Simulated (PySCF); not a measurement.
# CH₅AlO₂: excited-state calculation

- system: CH₅AlO₂, SMILES C[Al](O)O
- method: TDA (BLYP)/ANO-RCC-VDZ, RKS, sfX2C, SS(V)PE solvent water (PySCF 2.14.0)

The geometry was optimised with HF/LANL2DZ.

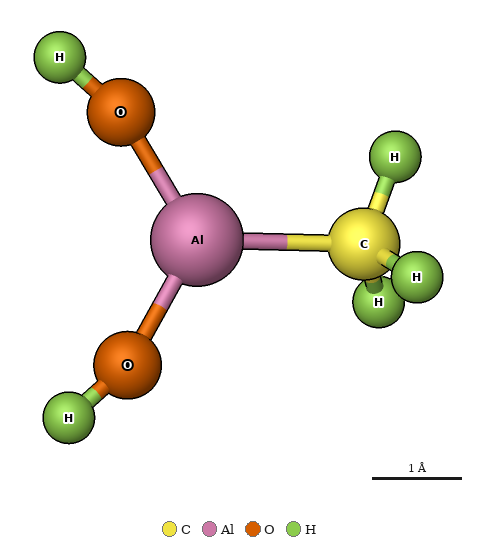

Figure 1. The structure (ball-and-stick view, seen at a tilt). Sticks mark near contacts. Bond lengths as drawn: Al–C 1.96 Å, Al–O 1.69 Å, C–H 1.09 Å and H–O 0.94 Å.

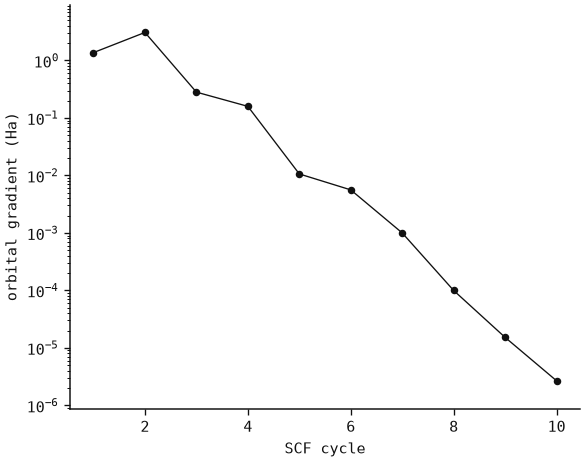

Figure 2. Convergence of the self-consistent field: orbital gradient against the SCF cycle. The residual comes down, with one marked jump up, by a factor of about 2, at step 2.

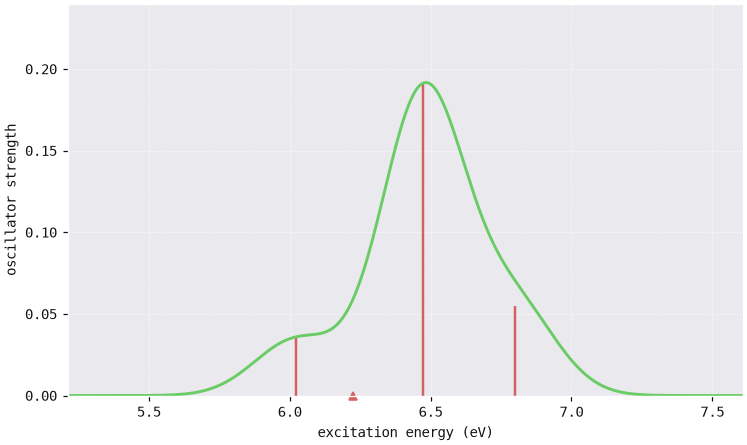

Figure 3. Computed excitations as sticks (degenerate states added up, dark ones marked on the axis), with a Gaussian envelope of 0.35 eV full width at half maximum, scaled to the tallest. Of the 4 states the lowest lies at 6.02 eV (f = 0.035); the strongest line is at 6.47 eV, or 191 nm (f = 0.192).

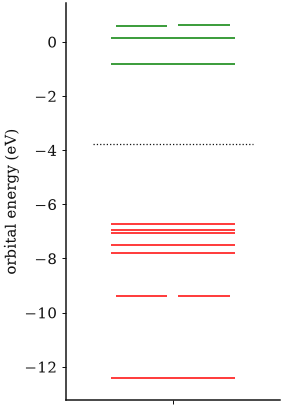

Figure 4. Orbital energies near the frontier; the dotted line parts filled from empty levels, and levels within 0.02 eV of each other stand side by side. Highest filled −6.71 eV, lowest empty −0.82 eV, 5.89 eV apart.

The input and output of the run follow.

Input (input.py):
```python
from pyscf import gto, dft, tdscf, solvent

mol = gto.M(
    atom=[
    ('C', (-0.011282, 1.080216, -0.999269)),
    ('Al', (0.011112, -0.342494, 0.342285)),
    ('O', (0.968810, -1.711527, 0.101741)),
    ('O', (-0.917995, -0.222356, 1.745646)),
    ('H', (-0.349634, 0.704991, -1.962170)),
    ('H', (-0.670594, 1.887864, -0.698251)),
    ('H', (0.984037, 1.491119, -1.150693)),
    ('H', (1.380108, -2.543010, 0.234283)),
    ('H', (-1.308715, -0.418178, 2.574460)),
],
    spin=0,
    basis='ano-rcc-vdz',
    verbose=4,
    max_memory=1860,
)

mf = dft.RKS(mol, xc='blyp')
mf = mf.x2c()
mf = mf.density_fit(auxbasis='def2-universal-jkfit')
mf = mf.PCM()
mf.with_solvent.method = 'SS(V)PE'
mf.with_solvent.eps = 78.3553  # water
mf.kernel()

e_tot = mf.e_tot
print('E = %.10f Eh' % e_tot)

td = mf.TDA()
td.nstates = 4
td.kernel()
td.analyze()
roots = td.e * 27.211386
osc = td.oscillator_strength()
print('state   eV      nm      f')
for i, (w, f) in enumerate(zip(roots, osc), 1):
    print('%3d %9.4f %8.1f %9.5f' % (i, w, 1239.842 / w, f))
```

Command:
```bash
OMP_NUM_THREADS=1 python input.py
```

What the program printed:
```
PySCF version 2.14.0

[INPUT] num. atoms = 9
[INPUT] num. electrons = 40
[INPUT] charge = 0
[INPUT] spin (= nelec alpha-beta = 2S) = 0
[INPUT] symmetry False subgroup None
[INPUT] Mole.unit = angstrom
[INPUT] Symbol           X                Y                Z      unit          X                Y                Z       unit  Magmom
[INPUT]  1 C     -0.011282000000   1.080216000000  -0.999269000000 AA   -0.021319890137   2.041312395373  -1.888344734768 Bohr   0.0
[INPUT]  2 Al     0.011112000000  -0.342494000000   0.342285000000 AA    0.020998636696  -0.647219859307   0.646824906547 Bohr   0.0
[INPUT]  3 O      0.968810000000  -1.711527000000   0.101741000000 AA    1.830785566740  -3.234317284798   0.192262625639 Bohr   0.0
[INPUT]  4 O     -0.917995000000  -0.222356000000   1.745646000000 AA   -1.734759133720  -0.420191942154   3.298792850443 Bohr   0.0
[INPUT]  5 H     -0.349634000000   0.704991000000  -1.962170000000 AA   -0.660712503836   1.332239910283  -3.707963909838 Bohr   0.0
[INPUT]  6 H     -0.670594000000   1.887864000000  -0.698251000000 AA   -1.267239000777   3.567545920426  -1.319503156204 Bohr   0.0
[INPUT]  7 H      0.984037000000   1.491119000000  -1.150693000000 AA    1.859560426439   2.817806529135  -2.174494623454 Bohr   0.0
[INPUT]  8 H      1.380108000000  -2.543010000000   0.234283000000 AA    2.608026142321  -4.805592432030   0.442730705641 Bohr   0.0
[INPUT]  9 H     -1.308715000000  -0.418178000000   2.574460000000 AA   -2.473112925110  -0.790241891318   4.865024318648 Bohr   0.0

nuclear repulsion = 157.847159311653
number of shells = 13
number of NR pGTOs = 216
number of NR cGTOs = 50
basis = ano-rcc-vdz
ecp = {}

******** <class 'pyscf.solvent._attach_solvent.PCMDFsfX2C1eRKS'> ********
method = PCMDFsfX2C1eRKS
initial guess = minao
damping factor = 0
level_shift factor = 0
DIIS = <class 'pyscf.scf.diis.CDIIS'>
diis_start_cycle = 1
diis_space = 8
diis_damp = 0
SCF conv_tol = 1e-09
SCF conv_tol_grad = None
SCF max_cycles = 50
direct_scf = False
XC library pyscf.dft.libxc version 7.0.0
    S. Lehtola, C. Steigemann, M. J.T. Oliveira, and M. A.L. Marques.,  SoftwareX 7, 1–5 (2018)
XC functionals = blyp
    A. D. Becke.,  Phys. Rev. A 38, 3098 (1988)
    C. Lee, W. Yang, and R. G. Parr.,  Phys. Rev. B 37, 785 (1988)
    B. Miehlich, A. Savin, H. Stoll, and H. Preuss.,  Chem. Phys. Lett. 157, 200 (1989)
radial grids:
    Treutler-Ahlrichs [JCP 102, 346 (1995); DOI:10.1063/1.469408] (M4) radial grids

becke partition: Becke, JCP 88, 2547 (1988); DOI:10.1063/1.454033
pruning grids: <function nwchem_prune>
grids dens level: 3
symmetrized grids: False
atomic radii adjust function: <function treutler_atomic_radii_adjust>
small_rho_cutoff = 0

******** <class 'pyscf.x2c.sfx2c1e.SpinFreeX2CHelper'> ********
approx = 1e
xuncontract = 1
******** <class 'pyscf.solvent.pcm.PCM'> (In testing) ********

WARN: PCM is an experimental feature. It is still in testing.
Features and APIs may be changed in the future.

lebedev_order = 29 (302 grids per sphere)
eps = 78.3553
frozen = False
Set gradient conv threshold to 3.16228e-05
Initial guess from minao.
tot grids = 110504
PCM E_diel = -0.000539277823842446
Solvent Energy = -0.000539277823842446
init E= -434.784369762469
  HOMO = -0.346104402339578  LUMO = -0.0655909064995854  gap/eV = 7.63316
PCM E_diel = -0.016991053704972
Solvent Energy = -0.016991053704972
cycle= 1 E= -434.232842820613  delta_E= 0.552  |g|= 1.37  |ddm|= 3.88
  HOMO = -0.0166175788775198  LUMO = 0.0124230958060205  gap/eV = 0.79024
PCM E_diel = -0.012799147566121
Solvent Energy = -0.012799147566121
cycle= 2 E= -432.509841487896  delta_E= 1.72  |g|= 3.07  |ddm|= 3.63
  HOMO = -0.241814544604201  LUMO = -0.0297615927367465  gap/eV = 5.77025
PCM E_diel = -0.0117772328459788
Solvent Energy = -0.0117772328459788
cycle= 3 E= -434.611695078145  delta_E= -2.1  |g|= 0.281  |ddm|= 2.84
  HOMO = -0.24887413001379  LUMO = -0.032926493738028  gap/eV = 5.87623
PCM E_diel = -0.0112617962899217
Solvent Energy = -0.0112617962899217
cycle= 4 E= -434.626404415549  delta_E= -0.0147  |g|= 0.159  |ddm|= 0.558
  HOMO = -0.245483878537261  LUMO = -0.0300084540404986  gap/eV = 5.86338
PCM E_diel = -0.0110660658738906
Solvent Energy = -0.0110660658738906
cycle= 5 E= -434.632979204331  delta_E= -0.00657  |g|= 0.0106  |ddm|= 0.18
  HOMO = -0.246444564013067  LUMO = -0.0300297666778713  gap/eV = 5.88895
PCM E_diel = -0.0110718768978366
Solvent Energy = -0.0110718768978366
cycle= 6 E= -434.63300136271  delta_E= -2.22e-05  |g|= 0.0056  |ddm|= 0.0158
  HOMO = -0.246529332855033  LUMO = -0.0300508032250164  gap/eV = 5.89068
PCM E_diel = -0.011073709052451
Solvent Energy = -0.011073709052451
cycle= 7 E= -434.633007475679  delta_E= -6.11e-06  |g|= 0.000998  |ddm|= 0.00478
  HOMO = -0.246604171672989  LUMO = -0.0300814646955989  gap/eV = 5.89188
PCM E_diel = -0.0110768560685358
Solvent Energy = -0.0110768560685358
cycle= 8 E= -434.633007675891  delta_E= -2e-07  |g|= 9.95e-05  |ddm|= 0.000861
  HOMO = -0.246609688457567  LUMO = -0.0300824799983088  gap/eV = 5.89201
PCM E_diel = -0.0110770898635307
Solvent Energy = -0.0110770898635307
cycle= 9 E= -434.633007678031  delta_E= -2.14e-09  |g|= 1.52e-05  |ddm|= 0.000108
  HOMO = -0.246611461874712  LUMO = -0.0300830733271176  gap/eV = 5.89204
PCM E_diel = -0.0110771380057659
Solvent Energy = -0.0110771380057659
cycle= 10 E= -434.63300767808  delta_E= -4.96e-11  |g|= 2.67e-06  |ddm|= 1.79e-05
  HOMO = -0.24661149191947  LUMO = -0.0300829076920084  gap/eV = 5.89204
PCM E_diel = -0.0110771328741425
Solvent Energy = -0.0110771328741425
Extra cycle  E= -434.633007678079  delta_E= 1.25e-12  |g|= 3.25e-06  |ddm|= 7.35e-06
converged SCF energy = -434.633007678079
E = -434.6330076781 Eh

******** <class 'pyscf.solvent._attach_solvent.PCMTDA'> for <class 'pyscf.solvent._attach_solvent.PCMDFsfX2C1eRKS'> ********
nstates = 4 singlet
deg_eia_thresh = 1.000e-03
wfnsym = None
conv_tol = 1e-05
eigh lindep = 1e-12
eigh level_shift = 0
eigh max_cycle = 100

Solvent model for TDDFT:
******** <class 'pyscf.solvent.pcm.PCM'> (In testing) ********

WARN: PCM is an experimental feature. It is still in testing.
Features and APIs may be changed in the future.

lebedev_order = 29 (302 grids per sphere)
eps = 1.78
frozen = False
TDDFT non-equilibrium solvation with eps=1.78
Excitation energies (eV)
[6.02367203 6.22431877 6.47445093 6.7982343 ]

** Singlet excitation energies and oscillator strengths **
      20 -> 21       -0.70228
      19 -> 21       -0.70588
      18 -> 21       -0.69308
      17 -> 21       -0.69353

** Transition electric dipole moments (AU) **
state          X           Y           Z        Dip. S.      Osc.
  1        -0.3162      0.2485      0.2767      0.2383      0.0352
  2         0.0098      0.0060      0.0062      0.0002      0.0000
  3        -0.0156      0.8021     -0.7516      1.2085      0.1917
  4         0.4380      0.2594      0.2678      0.3309      0.0551

** Transition velocity dipole moments (imaginary part, AU) **
state          X           Y           Z        Dip. S.      Osc.
  1        -0.0655      0.0512      0.0577      0.0102      0.0308
  2        -0.0002     -0.0001     -0.0001      0.0000      0.0000
  3        -0.0024      0.1821     -0.1726      0.0630      0.1764
  4         0.0632      0.0374      0.0387      0.0069      0.0184

** Transition magnetic dipole moments (imaginary part, AU) **
state          X           Y           Z
  1         0.5032      0.2980      0.3077
  2         0.0032      0.3516     -0.3455
  3         0.0141      0.0082      0.0085
  4         0.3061     -0.2528     -0.2560
state   eV      nm      f
  1    6.0237    205.8   0.03517
  2    6.2243    199.2   0.00003
  3    6.4745    191.5   0.19170
  4    6.7982    182.4   0.05512
```

Key numbers:

| quantity | value |
| --- | --- |
| outcome | converged |
| total energy | −434.633008 hartree |
| solvation energy | −0.011077 hartree |
| basis functions | 50 |
| HOMO | −6.71 eV |
| LUMO | −0.82 eV |
| dipole moment | 1.13 D |
| lowest excitation | 6.02 eV |
| hardware | 1 thread of Intel Xeon @ 2.70GHz, 189 GiB of memory available, shared host |
| wall time | 72 s |
| peak memory | 0.54 GiB |
